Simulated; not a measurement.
Molecular dynamics of C2H8Cl2Ga2 (part 1 of 2)

System: C2H8Cl2Ga2.
Method: RKS BLYP/6-31G*.

The geometry comes from this level: PBE0-D4/def2-TZVP. Figures and captions count atoms from 1; the log counts them from 0 in places.

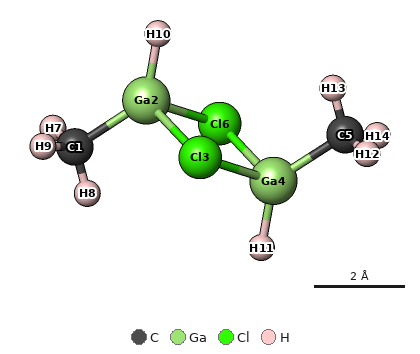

Fig. 1: The starting structure (ball-and-stick view, seen at a tilt; atoms are numbered from 1 in the order of the input). Sticks mark near contacts.

### The input
```yaml
crystal:
  periodic: [false, false, false]
  atoms:
    - {symbol: C, position_ang: [-0.885866, 1.651387, 2.395718]}
    - {symbol: Ga, position_ang: [0.508144, 1.125368, 1.135686]}
    - {symbol: Cl, position_ang: [0.465419, -1.245955, 1.029914]}
    - {symbol: Ga, position_ang: [-0.504851, -1.121700, -1.133213]}
    - {symbol: C, position_ang: [0.882563, -1.654413, -2.397677]}
    - {symbol: Cl, position_ang: [-0.454448, 1.249606, -1.030909]}
    - {symbol: H, position_ang: [-1.067418, 2.726453, 2.336736]}
    - {symbol: H, position_ang: [-1.813342, 1.125865, 2.165828]}
    - {symbol: H, position_ang: [-0.587916, 1.407272, 3.417410]}
    - {symbol: H, position_ang: [2.001873, 1.513658, 0.938952]}
    - {symbol: H, position_ang: [-1.999084, -1.504830, -0.930130]}
    - {symbol: H, position_ang: [1.062285, -2.729633, -2.335903]}
    - {symbol: H, position_ang: [1.812040, -1.129952, -2.173539]}
    - {symbol: H, position_ang: [0.580630, -1.413137, -3.418872]}
basis:
  gaussian: {orbitals: "6-31G*"}
hamiltonian: {xc: {name: BLYP}}
md: {timestep: 1 fs, n_steps: 30, ensemble: nvt_nose_hoover, temperature: 700, initial_velocities: maxwell_boltzmann, seed: 560}
```

Run on 4 threads of Intel Xeon @ 2.50GHz, 15 GiB of memory available, shared host.

Command:
```bash
dft run in.yaml --threads 4 --pin off --events-out ev --progress --plain --max-ram 11315MiB
```

### Log
```
Functional definition: BLYP
  name "BLYP"
  cite "Becke, Phys. Rev. A 38, 3098 (1988) doi:10.1103/PhysRevA.38.3098"
  cite "Lee, Yang & Parr, Phys. Rev. B 37, 785 (1988) doi:10.1103/PhysRevB.37.785"
  parameter beta = 0.0042
  parameter a = 0.04918
  parameter b = 0.132
  parameter c = 0.2533
  parameter d = 0.349
  exchange = b88_x(beta = beta)
  correlation = lyp_c(a = a, b = b, c = c, d = d)
1932 factors; their error is unknown
mean field evaluation 1: about -131979.6750 eV, gradient 8.8e1 eV
mean field evaluation 2: about -131950.4185 eV, gradient 1.3e2 eV
mean field evaluation 4: about -131995.4928 eV, gradient 5.8e0 eV
mean field evaluation 8: about -131995.5852 eV, gradient 2.9e-1 eV
mean field evaluation 16: about -131995.5271 eV, gradient 3.4e-4 eV
mean field -131995.52708503 eV, -4850.7461505930 hartree, gradient 6.2e-6 eV, S^2 0.000000; 0 other end points of the search recorded, 0 dependent functions left out
the calculation of the forces begins
reference -131995.52754358 eV, -4850.7461674446 hartree; 58, 58 occupied and 96, 96 virtual orbitals, 1932 factors
md step     0: t =     0.00 fs  T =   700.0 K  F+E_penalty+E_count = -131995.52708503 eV  E_kin = 1.085784 eV  conserved = -131994.44130103 eV  (29 SCF iters)
these checks for a lower state are left out or cut short: starts, cluster_reference, orbital_swaps, neighbouring_geometries, increment
1932 factors; their error is unknown
mean field -131995.49123219 eV, -4850.7448330256 hartree, gradient 2.5e-5 eV, S^2 0.000000; 0 other end points of the search recorded, 0 dependent functions left out
the calculation of the forces begins
reference -131995.49169160 eV, -4850.7448499085 hartree; 58, 58 occupied and 96, 96 virtual orbitals, 1932 factors
md step     1: t =     1.00 fs  T =   679.0 K  F+E_penalty+E_count = -131995.49123219 eV  E_kin = 1.053196 eV  conserved = -131994.43803687 eV  (30 SCF iters)
[... from here on the SCF iterations and repeated set-up lines of each step are left out, up to the last step ...]
md step     2: t =     2.00 fs  T =   640.3 K  F+E_penalty+E_count = -131995.42608526 eV  E_kin = 0.993114 eV  conserved = -131994.43297903 eV  (29 SCF iters)
md step     3: t =     3.00 fs  T =   624.3 K  F+E_penalty+E_count = -131995.40249464 eV  E_kin = 0.968299 eV  conserved = -131994.43422677 eV  (30 SCF iters)
md step     4: t =     4.00 fs  T =   624.1 K  F+E_penalty+E_count = -131995.40606498 eV  E_kin = 0.968002 eV  conserved = -131994.43813748 eV  (31 SCF iters)
md step     5: t =     5.00 fs  T =   608.2 K  F+E_penalty+E_count = -131995.38139003 eV  E_kin = 0.943340 eV  conserved = -131994.43818846 eV  (31 SCF iters)
md step     6: t =     6.00 fs  T =   572.4 K  F+E_penalty+E_count = -131995.32323133 eV  E_kin = 0.887795 eV  conserved = -131994.43566112 eV  (31 SCF iters)
md step     7: t =     7.00 fs  T =   537.5 K  F+E_penalty+E_count = -131995.26708141 eV  E_kin = 0.833757 eV  conserved = -131994.43366071 eV  (31 SCF iters)
md step     8: t =     8.00 fs  T =   522.5 K  F+E_penalty+E_count = -131995.24343452 eV  E_kin = 0.810426 eV  conserved = -131994.43349017 eV  (31 SCF iters)
md step     9: t =     9.00 fs  T =   528.3 K  F+E_penalty+E_count = -131995.25431087 eV  E_kin = 0.819508 eV  conserved = -131994.43546878 eV  (31 SCF iters)
md step    10: t =    10.00 fs  T =   535.7 K  F+E_penalty+E_count = -131995.26861684 eV  E_kin = 0.830893 eV  conserved = -131994.43861722 eV  (31 SCF iters)
md step    11: t =    11.00 fs  T =   518.3 K  F+E_penalty+E_count = -131995.24184633 eV  E_kin = 0.803945 eV  conserved = -131994.43905924 eV  (31 SCF iters)
md step    12: t =    12.00 fs  T =   478.1 K  F+E_penalty+E_count = -131995.17423038 eV  E_kin = 0.741621 eV  conserved = -131994.43405804 eV  (31 SCF iters)
md step    13: t =    13.00 fs  T =   458.0 K  F+E_penalty+E_count = -131995.13947907 eV  E_kin = 0.710477 eV  conserved = -131994.43077062 eV  (31 SCF iters)
md step    14: t =    14.00 fs  T =   483.1 K  F+E_penalty+E_count = -131995.18253672 eV  E_kin = 0.749422 eV  conserved = -131994.43525433 eV  (31 SCF iters)
md step    15: t =    15.00 fs  T =   519.1 K  F+E_penalty+E_count = -131995.24206525 eV  E_kin = 0.805205 eV  conserved = -131994.43944387 eV  (31 SCF iters)
md step    16: t =    16.00 fs  T =   527.6 K  F+E_penalty+E_count = -131995.25380807 eV  E_kin = 0.818432 eV  conserved = -131994.43846605 eV  (31 SCF iters)
md step    17: t =    17.00 fs  T =   511.9 K  F+E_penalty+E_count = -131995.22595888 eV  E_kin = 0.793988 eV  conserved = -131994.43560563 eV  (31 SCF iters)
md step    18: t =    18.00 fs  T =   496.6 K  F+E_penalty+E_count = -131995.19991819 eV  E_kin = 0.770251 eV  conserved = -131994.43387228 eV  (30 SCF iters)
md step    19: t =    19.00 fs  T =   498.6 K  F+E_penalty+E_count = -131995.20261314 eV  E_kin = 0.773344 eV  conserved = -131994.43408371 eV  (31 SCF iters)
md step    20: t =    20.00 fs  T =   515.5 K  F+E_penalty+E_count = -131995.23022866 eV  E_kin = 0.799623 eV  conserved = -131994.43608716 eV  (31 SCF iters)
md step    21: t =    21.00 fs  T =   528.3 K  F+E_penalty+E_count = -131995.25160662 eV  E_kin = 0.819429 eV  conserved = -131994.43838968 eV  (30 SCF iters)
md step    22: t =    22.00 fs  T =   518.7 K  F+E_penalty+E_count = -131995.23502381 eV  E_kin = 0.804514 eV  conserved = -131994.43749662 eV  (30 SCF iters)
md step    23: t =    23.00 fs  T =   498.2 K  F+E_penalty+E_count = -131995.19799689 eV  E_kin = 0.772801 eV  conserved = -131994.43297683 eV  (30 SCF iters)
md step    24: t =    24.00 fs  T =   502.6 K  F+E_penalty+E_count = -131995.20359866 eV  E_kin = 0.779579 eV  conserved = -131994.43263011 eV  (30 SCF iters)
md step    25: t =    25.00 fs  T =   532.7 K  F+E_penalty+E_count = -131995.25491642 eV  E_kin = 0.826230 eV  conserved = -131994.43820005 eV  (30 SCF iters)
md step    26: t =    26.00 fs  T =   544.3 K  F+E_penalty+E_count = -131995.27445563 eV  E_kin = 0.844197 eV  conserved = -131994.44075560 eV  (30 SCF iters)
md step    27: t =    27.00 fs  T =   512.5 K  F+E_penalty+E_count = -131995.22153781 eV  E_kin = 0.794908 eV  conserved = -131994.43813129 eV  (31 SCF iters)
md step    28: t =    28.00 fs  T =   457.3 K  F+E_penalty+E_count = -131995.13129564 eV  E_kin = 0.709309 eV  conserved = -131994.43445277 eV  (31 SCF iters)
md step    29: t =    29.00 fs  T =   412.9 K  F+E_penalty+E_count = -131995.05954794 eV  E_kin = 0.640403 eV  conserved = -131994.43252628 eV  (31 SCF iters)
these checks for a lower state are left out or cut short: starts, cluster_reference, orbital_swaps, neighbouring_geometries, increment
1932 factors; their error is unknown
mean field -131995.03688040 eV, -4850.7281359054 hartree, gradient 8.4e-6 eV, S^2 0.000000; 0 other end points of the search recorded, 0 dependent functions left out
the calculation of the forces begins
reference -131995.03734650 eV, -4850.7281530343 hartree; 58, 58 occupied and 96, 96 virtual orbitals, 1932 factors
1932 factors; their error is unknown
mean field evaluation 256: about -131994.9481 eV, gradient 7.1e0 eV
mean field -131995.03688040 eV, -4850.7281359054 hartree, gradient 9.2e-6 eV, S^2 0.000000; 1 other end points of the search recorded, 0 dependent functions left out
the calculation of the forces begins
reference -131995.03734650 eV, -4850.7281530343 hartree; 58, 58 occupied and 96, 96 virtual orbitals, 1932 factors
md step    30: t =    30.00 fs  T =   398.5 K  F+E_penalty+E_count = -131995.03688040 eV  E_kin = 0.618102 eV  conserved = -131994.43306629 eV  (30 SCF iters)
```

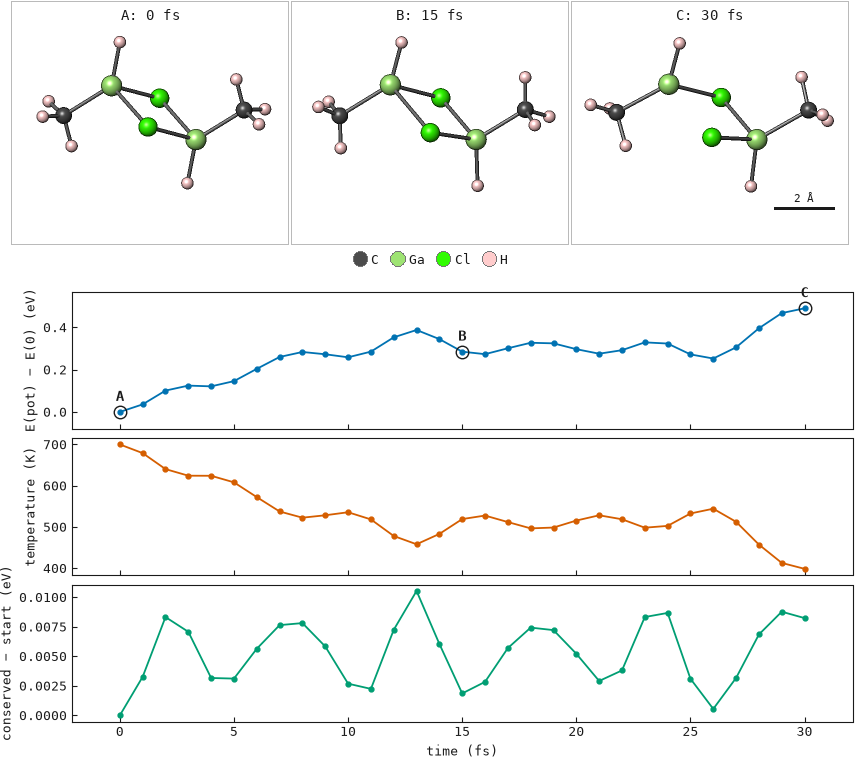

Fig. 2: Frames of the molecular dynamics (ball-and-stick, seen at a tilt) above the curves, on which the letters mark them. The trajectory kept here has 31 frames over 30 fs. The temperature starts at 700 K, ranges from 398 to 700 K and averages 498 K over the second half. The potential energy ends 0.490 eV above its first value. The conserved quantity stays within 0.011 eV. After an unweighted best fit of the last frame on the first, the root-mean-square displacement is 0.32 Å, and H9 has moved furthest (0.57 Å).

```
Total energy: -131995.03734650 eV, -4850.7281530343 hartree
Atom 0 at    -0.823882     1.833094     2.584612 Å, force    -1.249013    -1.670859    -0.863804 eV/Å
Atom 1 at     0.505298     1.274629     1.164005 Å, force    -0.756723    -0.215372     0.507729 eV/Å
Atom 2 at     0.386894    -1.609115     1.075932 Å, force     0.039067     1.034299    -0.103718 eV/Å
Atom 3 at    -0.454417    -1.148774    -1.134811 Å, force    -0.666487    -1.306058    -0.141329 eV/Å
Atom 4 at     0.874467    -1.635582    -2.581920 Å, force     0.206087     1.810147     0.336275 eV/Å
Atom 5 at    -0.482584     1.287155    -1.123309 Å, force     0.129358     0.160297     0.595304 eV/Å
Atom 6 at    -1.379366     2.718121     2.223406 Å, force     0.138365    -0.058994     0.122584 eV/Å
Atom 7 at    -1.564499     0.934111     2.564548 Å, force     0.898110     1.374241     0.351440 eV/Å
Atom 8 at    -0.431234     1.984816     3.603727 Å, force     0.160551    -0.081186    -0.254030 eV/Å
Atom 9 at     1.991175     1.529173     0.939894 Å, force     0.718542    -0.030854    -0.242591 eV/Å
Atom 10 at    -2.045186    -1.621378    -1.006927 Å, force     0.819361     0.417972    -0.083908 eV/Å
Atom 11 at     1.403185    -2.588615    -2.469520 Å, force    -0.009877     0.007642     0.090592 eV/Å
Atom 12 at     1.585936    -0.738877    -2.646294 Å, force    -0.520872    -1.217514     0.000752 eV/Å
Atom 13 at     0.246431    -1.611535    -3.480843 Å, force     0.093532    -0.223761    -0.315296 eV/Å
Dipole moment:     0.074477     0.470430     0.148146 e Å
```

### Trajectory as extended XYZ (Å, eV, eV/Å), 15 of the 31 frames kept, from step=0 to step=30
```
14
Properties=species:S:1:pos:R:3:forces:R:3 step=0 time_fs=0.0 energy=-131995.52709 temperature=700.0
C    -0.8859    1.6514    2.3957   -0.0889   0.0341   0.0811
Ga    0.5081    1.1254    1.1357    0.3049   0.3585   0.2981
Cl    0.4654   -1.2460    1.0299    0.2071  -0.5577   0.4600
Ga   -0.5049   -1.1217   -1.1332   -0.3064  -0.3582  -0.2968
C     0.8826   -1.6544   -2.3977    0.0885  -0.0344  -0.0813
Cl   -0.4544    1.2496   -1.0309   -0.2039   0.5578  -0.4612
H    -1.0674    2.7265    2.3367   -0.0487   0.3392  -0.0279
H    -1.8133    1.1259    2.1658   -0.2876  -0.1515  -0.0572
H    -0.5879    1.4073    3.4174    0.1044  -0.0816   0.3171
H     2.0019    1.5137    0.9390    0.2186   0.0534  -0.0328
H    -1.9991   -1.5048   -0.9301   -0.2187  -0.0527   0.0337
H     1.0623   -2.7296   -2.3359    0.0481  -0.3391   0.0288
H     1.8120   -1.1300   -2.1735    0.2882   0.1512   0.0556
H     0.5806   -1.4131   -3.4189   -0.1056   0.0809  -0.3169
14
Properties=species:S:1:pos:R:3:forces:R:3 step=2 time_fs=2.0 energy=-131995.42609 temperature=640.3
C    -0.8977    1.6586    2.4055    1.7686   1.0950   0.6272
Ga    0.5089    1.1355    1.1369    0.5818   0.3321   0.1257
Cl    0.4591   -1.2722    1.0309    0.2074  -0.3401   0.4547
Ga   -0.5010   -1.1225   -1.1312    0.2841  -0.1278  -0.4672
C     0.8837   -1.6385   -2.4108   -1.1628  -1.1458  -0.3893
Cl   -0.4548    1.2485   -1.0368   -0.2193   0.5706  -0.3837
H    -1.0685    2.7434    2.3224    0.0061   0.0467   0.0442
H    -1.8002    1.1561    2.2577   -1.7733  -1.0835  -0.4383
H    -0.5311    1.4359    3.4218   -0.0407   0.0815   0.0435
H     2.0397    1.5447    0.8938   -0.3688  -0.1127   0.1281
H    -1.9560   -1.5318   -0.9873   -0.7918  -0.1889   0.1480
H     1.0193   -2.7352   -2.2671    0.1032   0.3131  -0.2603
H     1.7960   -1.1362   -2.2121    1.2127   0.6487   0.1484
H     0.5289   -1.4380   -3.4431    0.1929  -0.0888   0.2192
14
Properties=species:S:1:pos:R:3:forces:R:3 step=4 time_fs=4.0 energy=-131995.40606 temperature=624.1
C    -0.9045    1.6689    2.4172    0.9545   0.6263   0.6651
Ga    0.5100    1.1458    1.1383    0.6455   0.2572  -0.0288
Cl    0.4531   -1.2988    1.0324    0.1973  -0.1467   0.4306
Ga   -0.4970   -1.1234   -1.1294    0.4110   0.0081  -0.5324
C     0.8814   -1.6261   -2.4250   -0.7434  -1.1306  -0.1366
Cl   -0.4554    1.2480   -1.0431   -0.2313   0.5729  -0.2976
H    -1.0695    2.7621    2.3097    0.0025  -0.2535   0.1080
H    -1.8469    1.1495    2.3343   -0.4823  -0.4155  -0.2788
H    -0.4760    1.4675    3.4279   -0.2707   0.1928  -0.2492
H     2.0640    1.5716    0.8534   -0.7062  -0.2175   0.2579
H    -1.9421   -1.5657   -1.0391   -0.8821  -0.2125   0.1824
H     0.9805   -2.7297   -2.2083    0.2406   0.6455  -0.5217
H     1.8217   -1.1202   -2.2459    0.4540   0.2078  -0.0885
H     0.4844   -1.4660   -3.4596    0.4107  -0.1343   0.4897
```

The run behind this (14 atoms in its input) took 90 s of wall time on 4 threads of Intel Xeon Platinum 8259CL. The machine was shared, so the time is rough. The program was a development build.
